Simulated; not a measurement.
# Geometry relaxation of AsH₃

The run: geometry relaxation of AsH₃. Method and program: RKS PBE0-D4/def2-TZVP.

Figures and captions count atoms from 1; the log counts them from 0 in places.

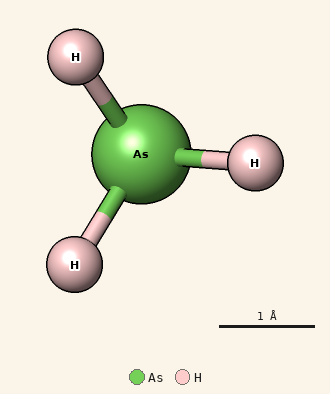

The input geometry (ball-and-stick view, seen at a tilt).

### Input
```yaml
crystal:
  periodic: [false, false, false]
  atoms:
    - {symbol: As, position_ang: [-0.375900, 0.107280, -1.800856]}
    - {symbol: H, position_ang: [-0.705617, 0.253802, -3.280909]}
    - {symbol: H, position_ang: [0.719728, 1.158872, -1.875353]}
    - {symbol: H, position_ang: [0.606581, -1.022138, -2.065712]}
basis:
  gaussian: {orbitals: def2-TZVP}
hamiltonian: {xc: pbe0, dispersion: d4}
relax: {f_tol: 0.005, max_steps: 200}
```

Hardware: 4 threads of Arm Neoverse V2, 23 GiB of memory available, shared host.

Run as:
```bash
dft run in.yaml --threads 4 --pin off --events-out ev --progress --plain --max-ram 9574MiB
```

### What the program printed
```
Functional definition: PBE0
  name "PBE0"
  cite "Adamo & Barone, J. Chem. Phys. 110, 6158 (1999) doi:10.1063/1.478522"
  cite "Perdew, Burke & Ernzerhof, Phys. Rev. Lett. 77, 3865 (1996) doi:10.1103/PhysRevLett.77.3865"
  parent pbe
  parameter a = 0.25
  parameter kappa = 0.804
  parameter beta = 0.06672455060314922
  exchange = (1 - a)*pbe_x(kappa = kappa, mu = beta*pi^2/3) + a*exact_x
  correlation = pbe_c(beta = beta)
555 factors; their error is unknown
mean field evaluation 1: about -60881.9020 eV, gradient 1.1e1 eV
mean field evaluation 2: about -60882.0552 eV, gradient 5.9e0 eV
mean field evaluation 4: about -60882.0952 eV, gradient 3.2e-1 eV
mean field evaluation 8: about -60882.3437 eV, gradient 1.5e-2 eV
mean field -60882.34367795 eV, -2237.3848626299 hartree, gradient 7.6e-5 eV, S^2 0.000000; 0 other end points of the search recorded, 0 dependent functions left out
the calculation of the forces begins
reference -60882.34369945 eV, -2237.3848634201 hartree; 18, 18 occupied and 48, 48 virtual orbitals, 555 factors
relax step   1: F+E_penalty+E_count = -60882.37075194 eV  Δ(F+E_penalty+E_count) = +0.000e0 eV  max|allowed force component| = 6.716e-2 eV/Å  Δτ_max = 0.0000 Å  (21 SCF iters, accepted)
these checks for a lower state are left out or cut short: starts, cluster_reference, orbital_swaps, neighbouring_geometries, increment
555 factors; their error is unknown
mean field evaluation 16: about -60882.3438 eV, gradient 3.9e-1 eV
mean field -60882.34386786 eV, -2237.3848696090 hartree, gradient 7.8e-6 eV, S^2 0.000000; 0 other end points of the search recorded, 0 dependent functions left out
the calculation of the forces begins
reference -60882.34388938 eV, -2237.3848703997 hartree; 18, 18 occupied and 48, 48 virtual orbitals, 555 factors
relax step   2: F+E_penalty+E_count = -60882.37095372 eV  Δ(F+E_penalty+E_count) = -2.018e-4 eV  max|allowed force component| = 2.218e-2 eV/Å  Δτ_max = 0.0092 Å  (27 SCF iters, accepted)
these checks for a lower state are left out or cut short: starts, cluster_reference, orbital_swaps, neighbouring_geometries, increment
555 factors; their error is unknown
mean field -60882.34397098 eV, -2237.3848733988 hartree, gradient 7.8e-6 eV, S^2 0.000000; 0 other end points of the search recorded, 0 dependent functions left out
the calculation of the forces begins
reference -60882.34399250 eV, -2237.3848741893 hartree; 18, 18 occupied and 48, 48 virtual orbitals, 555 factors
relax step   3: F+E_penalty+E_count = -60882.37105232 eV  Δ(F+E_penalty+E_count) = -9.861e-5 eV  max|allowed force component| = 2.222e-3 eV/Å  Δτ_max = 0.0034 Å  (29 SCF iters, accepted)
555 factors; their error is unknown
mean field evaluation 32: about -60882.3440 eV, gradient 1.4e-3 eV
```

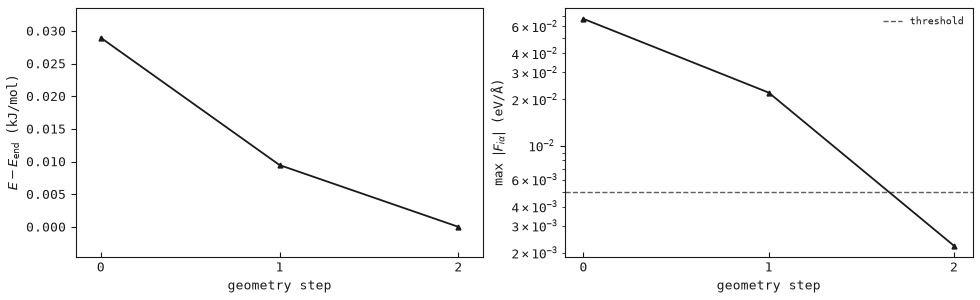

Progress of the relaxation, step by step (the first geometry is step 0 here and step 1 in the log). H2 moves most after the best rigid fit: 0.006 Å. Largest moves by element: H 0.006 Å, As 0.005 Å. The energy falls by 0.03 kJ/mol in 2 geometry steps. Largest force component: 0.067 eV/Å at the start, 0.0022 eV/Å at the end. (Atoms are counted from 1 in the order of the input.)

```
mean field -60882.34397098 eV, -2237.3848733988 hartree, gradient 7.8e-6 eV, S^2 0.000000; 1 other end points of the search recorded, 0 dependent functions left out
the calculation of the forces begins
reference -60882.34399250 eV, -2237.3848741893 hartree; 18, 18 occupied and 48, 48 virtual orbitals, 555 factors
Total energy: -60882.37107383 eV, -2237.3858694101 hartree
Atom 0 at    -0.379296     0.107298    -1.797735 Å, force    -0.002222     0.000464    -0.001750 eV/Å
Atom 1 at    -0.700602     0.253236    -3.278023 Å, force     0.000081    -0.000184     0.001715 eV/Å
Atom 2 at     0.718812     1.157505    -1.878456 Å, force     0.001039     0.000682     0.000123 eV/Å
Atom 3 at     0.605879    -1.020224    -2.068616 Å, force     0.001102    -0.000962    -0.000088 eV/Å
Dipole moment:     0.049330     0.001909    -0.051197 e Å
```

### Trajectory as extended XYZ (Å, eV, eV/Å), 3 frames, from step=1 to step=3
```
4
Properties=species:S:1:pos:R:3:forces:R:3 step=1 energy=-60882.37075
As   -0.3759    0.1073   -1.8009   -0.0672   0.0063   0.0120
H    -0.7056    0.2538   -3.2809    0.0325  -0.0048   0.0306
H     0.7197    1.1589   -1.8754    0.0161   0.0060  -0.0202
H     0.6066   -1.0221   -2.0657    0.0185  -0.0075  -0.0225
4
Properties=species:S:1:pos:R:3:forces:R:3 step=2 energy=-60882.37095
As   -0.3806    0.1072   -1.7955    0.0060   0.0019  -0.0222
H    -0.6975    0.2529   -3.2766   -0.0170   0.0012  -0.0001
H     0.7179    1.1563   -1.8804    0.0057   0.0089   0.0119
H     0.6050   -1.0185   -2.0704    0.0053  -0.0120   0.0104
4
Properties=species:S:1:pos:R:3:forces:R:3 step=3 energy=-60882.37105
As   -0.3793    0.1073   -1.7977   -0.0022   0.0005  -0.0018
H    -0.7006    0.2532   -3.2780    0.0001  -0.0002   0.0017
H     0.7188    1.1575   -1.8785    0.0010   0.0007   0.0001
H     0.6059   -1.0202   -2.0686    0.0011  -0.0010  -0.0001
```

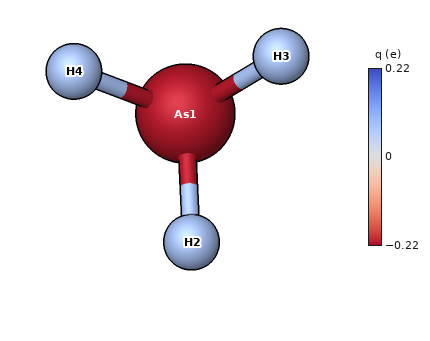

Mulliken charges, as the colour of each atom (ball-and-stick view, seen on its broad side; atoms are numbered from 1 in the order of the input; Mulliken charges depend strongly on the basis). By element: As −0.21 and H +0.07 e.

### Key numbers

- outcome: converged
- total energy: −60882.3711 eV
- mean-field energy: −60882.3440 eV
- dispersion energy: −0.0271 eV
- SCF solution under orbital rotations: stable
- largest force (length of the vector) at the end: 0.003 eV/Å
- dipole moment: 0.34 D
- wall time: 1.3 s (CPU time 4.1 s)
- peak memory: 0.44 GiB
